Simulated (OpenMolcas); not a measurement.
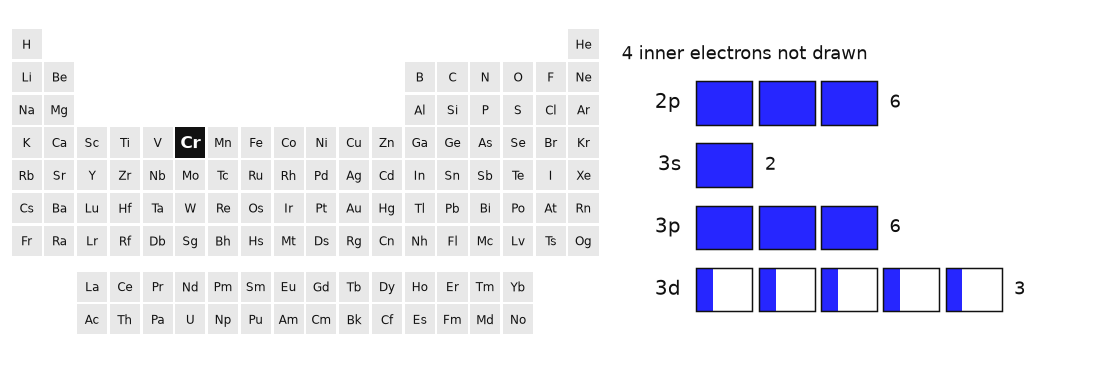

*Left, the place of chromium in the periodic table; right, the outer shells of the leading configuration of the lowest level: a box for each of the 2l + 1 orbitals, shaded by the share of the shell that is filled, with the electron count at the right.*

**Cr³⁺: multiconfigurational calculation (part 1 of 2)**

Cr³⁺, among 5 point charges of −1.5 e at 2.06 Å, trigonal bipyramid (D3h), axial distortion 1.17, whose field is part of the energies. Computed at this level: state-averaged CASSCF, active space 3 electrons in the shell 3d, basis ANO-RCC-VDZP, DKH2 scalar Hamiltonian, spin-orbit coupling by RASSI with atomic mean-field integrals (OpenMolcas).

## Input
```
&GATEWAY
Coord
1

Cr 0.0 0.0 0.0
Basis=ANO-RCC-VDZP
Group=NoSym
NoMove
AngMom=0.0 0.0 0.0
AMFI
XField
5 Angstrom 0
2.060000 0.000000 0.000000 -1.500000
-1.030000 1.784012 0.000000 -1.500000
-1.030000 -1.784012 0.000000 -1.500000
0.000000 0.000000 2.410200 -1.500000
0.000000 0.000000 -2.410200 -1.500000
&SEWARD
&RASSCF
FileOrb=start.orb
Symmetry=1
Spin=4
nActEl=3 0 0
Inactive=9
Ras2=5
CIRoot=10 10 1
SDav=10
CIMx=300
Iter=120 100
PrWF=0.3
OrbListing=Nothing
MaxOrb=0
>>> COPY $Project.JobIph JOB001
&RASSCF
FileOrb=start.orb
Symmetry=1
Spin=2
nActEl=3 0 0
Inactive=9
Ras2=5
CIRoot=40 40 1
SDav=40
CIMx=300
Iter=120 100
PrWF=0.3
OrbListing=Nothing
MaxOrb=0
>>> COPY $Project.JobIph JOB002
&RASSI
NrOfJobIphs=2 10 40
1 2 3 4 5 6 7 8 9 10
1 2 3 4 5 6 7 8 9 10 11 12 13 14 15 16 17 18 19 20 21 22 23 24 25 26 27
28 29 30 31 32 33 34 35 36 37 38 39 40
IphNames
JOB001
JOB002
EJob
SpinOrbit
DIPRint=1.0
SOCoupling=1000.0
Subsets=2
Property=9
'ANGMOM' 1 'ANGMOM' 2 'ANGMOM' 3 'MLTPL  1' 1 'MLTPL  1' 2 'MLTPL  1' 3
'AMFI' 1 'AMFI' 2 'AMFI' 3
SOProperty=3
'ANGMOM' 1 'ANGMOM' 2 'ANGMOM' 3
```

The file start.orb holds starting orbitals from an earlier step. A driver script formed the levels outside the program, from RASSI's spin-orbit matrix and the active-space energies, averaged over the components of each term or state.

Hardware: 1 thread of Arm Neoverse N1, 24 GiB of memory available, shared host.

Run as:
```bash
OMP_NUM_THREADS=1 MOLCAS_MEM=1689 MOLCAS_PROJECT=a pymolcas a.inp > a.log  # once for each step of the input, in one work folder
```

## Log (extracts)
```
--- SEWARD ---
Basis set label: CR.ANO-RCC...5S4P2D1F.

      Electronic valence basis set:
      ------------------
      Associated Effective Charge  24.000000 au
      Associated Actual Charge     24.000000 au
      Nuclear Model: Point charge

      Shell  nPrim  nBasis  Cartesian Spherical Contaminant
         s      21       5        X
         p      15       4        X
         d      10       2                 X
         f       6       1                 X
                  Relativistic Douglas-Kroll-Hess integrals:
                    - DKH order of Hamiltonian: 2
                    - DKH order of Properties : 0
                  Atomic mean-field integrals
--- RASSCF ---
Wave function specifications:
      -----------------------------

      Number of closed shell electrons          18
      Number of electrons in active shells       3
      Max number of holes in RAS1 space          0
      Max nr of electrons in RAS3 space          0
      Number of inactive orbitals                9
      Number of active orbitals                  5
      Number of secondary orbitals              20
      Spin quantum number                      1.5
      State symmetry                             1
Orbital specifications:
      -----------------------

      Symmetry species                           1
                                                 a
      Frozen orbitals                            0
      Inactive orbitals                          9
      Active orbitals                            5
      RAS1 orbitals                              0
      RAS2 orbitals                              5
      RAS3 orbitals                              0
      Secondary orbitals                        20
      Deleted orbitals                           0
      Number of basis functions                 34
      Number of CSFs                            10
      Number of root(s) required                10
      Iter CI   SX   CI       RASSCF       Energy    max ROT     max BLB   max BLB  Level Ln srch  Step   QN
          iter iter root      energy       change     param      element    value   shift minimum  type update
 Nr of preliminary CI iterations:   1
      Total energies have been shifted. Add                -1000.00 au
        1   1    7    0   -52.93117892    0.00E+00  -2.28E-01*   8  21 1 -3.82E-01*  0.00   0.00    SX    NO
        2   1    7    0   -53.15510459   -2.24E-01*  5.74E-02    9  22 1  2.25E-01*  0.31   0.00    SX    NO
        3   1    7    0   -53.17856238   -2.35E-02*  2.80E-02    8  21 1 -5.40E-02*  0.18   0.00    SX    NO
        4   1    7    0   -53.18117897   -2.62E-03*  1.07E-02    9  22 1  2.80E-02*  0.23   0.00    SX    NO
        5   1    6    0   -53.18166491   -4.86E-04* -3.24E-03    8  21 1 -1.07E-02*  0.21   0.71    QN   YES
        6   1    5    0   -53.18176356   -9.86E-05*  6.54E-05    8  10 1 -1.05E-04*  0.22   1.01    QN   YES
        7   1    4    0   -53.18176359   -3.23E-08* -1.35E-05    8  10 1 -3.77E-05   0.22   1.20    QN   YES
        8   1    4    0   -53.18176359   -1.81E-09   2.48E-06    8  10 1 -6.88E-06   0.22   1.09    QN   YES
      Convergence after  8 iterations
        9   1    4    0   -53.18176359   -5.25E-11   2.48E-06    7  14 1  1.18E-06   0.22   1.09    QN   YES
      Natural orbitals and occupation numbers for root  1
      sym 1:   0.000000   1.000000   0.000000   1.000000   1.000000
      Natural orbitals and occupation numbers for root  2
      sym 1:   1.000000   1.000000   0.000000   1.000000   0.000000
      Natural orbitals and occupation numbers for root  3
      sym 1:   0.699952   0.699952   1.000000   0.300048   0.300048
::    RASSCF root number  1 Total energy:  -1053.21164948
::    RASSCF root number  2 Total energy:  -1053.21164948
::    RASSCF root number  3 Total energy:  -1053.20410257
::    RASSCF root number  4 Total energy:  -1053.20410256
::    RASSCF root number  5 Total energy:  -1053.20400818
::    RASSCF root number  6 Total energy:  -1053.20400544
::    RASSCF root number  7 Total energy:  -1053.20000172
::    RASSCF root number  8 Total energy:  -1053.12866135
::    RASSCF root number  9 Total energy:  -1053.12472757
::    RASSCF root number 10 Total energy:  -1053.12472756
--- RASSCF ---
Wave function specifications:
      -----------------------------

      Number of closed shell electrons          18
      Number of electrons in active shells       3
      Max number of holes in RAS1 space          0
      Max nr of electrons in RAS3 space          0
      Number of inactive orbitals                9
      Number of active orbitals                  5
      Number of secondary orbitals              20
      Spin quantum number                      0.5
      State symmetry                             1
Orbital specifications:
      -----------------------

      Symmetry species                           1
                                                 a
      Frozen orbitals                            0
      Inactive orbitals                          9
      Active orbitals                            5
      RAS1 orbitals                              0
      RAS2 orbitals                              5
      RAS3 orbitals                              0
      Secondary orbitals                        20
      Deleted orbitals                           0
      Number of basis functions                 34
      Number of CSFs                            40
      Number of root(s) required                40
      Iter CI   SX   CI       RASSCF       Energy    max ROT     max BLB   max BLB  Level Ln srch  Step   QN
          iter iter root      energy       change     param      element    value   shift minimum  type update
 Nr of preliminary CI iterations:   1
      Total energies have been shifted. Add                -1000.00 au
        1   1    6    0   -53.06623367    0.00E+00  -1.71E-02   14  27 1 -1.36E-02*  0.22   0.00    SX    NO
        2   1    6    0   -53.06723860   -1.00E-03*  2.99E-03    8  20 1 -1.49E-02*  0.19   0.00    SX    NO
        3   1    6    0   -53.06733460   -9.60E-05* -2.16E-03    7  22 1  3.68E-03*  0.20   0.00    SX    NO
        4   1    6    0   -53.06734936   -1.48E-05* -7.60E-04    8  20 1 -2.12E-03*  0.20   0.00    SX    NO
        5   1    6    0   -53.06735196   -2.61E-06*  2.54E-04    9  21 1  8.14E-04*  0.20   0.70    QN   YES
        6   1    4    0   -53.06735256   -5.95E-07*  5.91E-06    6  16 1 -1.51E-05   0.20   1.00    QN   YES
        7   1    3    0   -53.06735256   -3.63E-10   1.25E-06    6  16 1 -3.62E-06   0.20   1.25    QN   YES
      Convergence after  7 iterations
        8   1    3    0   -53.06735256   -1.61E-11   1.25E-06    8  14 1 -2.14E-07   0.20   1.25    QN   YES
      Natural orbitals and occupation numbers for root  1
      sym 1:   0.834819   0.834819   0.442511   0.443925   0.443925
      Natural orbitals and occupation numbers for root  2
      sym 1:   0.461370   0.933072   0.739966   0.316007   0.549586
      Natural orbitals and occupation numbers for root  3
      sym 1:   0.933072   0.739966   0.316331   0.460518   0.550113
::    RASSCF root number  1 Total energy:  -1053.12832954
::    RASSCF root number  2 Total energy:  -1053.12759591
::    RASSCF root number  3 Total energy:  -1053.12759591
::    RASSCF root number  4 Total energy:  -1053.12730666
::    RASSCF root number  5 Total energy:  -1053.12730666
::    RASSCF root number  6 Total energy:  -1053.12613002
::    RASSCF root number  7 Total energy:  -1053.12613002
::    RASSCF root number  8 Total energy:  -1053.12318911
::    RASSCF root number  9 Total energy:  -1053.12310292
::    RASSCF root number 10 Total energy:  -1053.10548362
::    RASSCF root number 11 Total energy:  -1053.10455567
::    RASSCF root number 12 Total energy:  -1053.10455567
::    RASSCF root number 13 Total energy:  -1053.10188722
::    RASSCF root number 14 Total energy:  -1053.10188722
::    RASSCF root number 15 Total energy:  -1053.09780979
::    RASSCF root number 16 Total energy:  -1053.09776455
::    RASSCF root number 17 Total energy:  -1053.09757234
::    RASSCF root number 18 Total energy:  -1053.09757234
::    RASSCF root number 19 Total energy:  -1053.09723937
::    RASSCF root number 20 Total energy:  -1053.09723936
::    RASSCF root number 21 Total energy:  -1053.09627416
::    RASSCF root number 22 Total energy:  -1053.09430372
::    RASSCF root number 23 Total energy:  -1053.09430372
::    RASSCF root number 24 Total energy:  -1053.08904497
::    RASSCF root number 25 Total energy:  -1053.08904496
::    RASSCF root number 26 Total energy:  -1053.08776759
::    RASSCF root number 27 Total energy:  -1053.08776758
::    RASSCF root number 28 Total energy:  -1053.08689940
::    RASSCF root number 29 Total energy:  -1053.02266699
::    RASSCF root number 30 Total energy:  -1053.02266699
```

(Continued in part 2.) Outcome of the run: converged.

Time and hardware: the OpenMolcas run behind this took 15 s on one thread of Arm Neoverse N1. The machine was shared with other jobs.
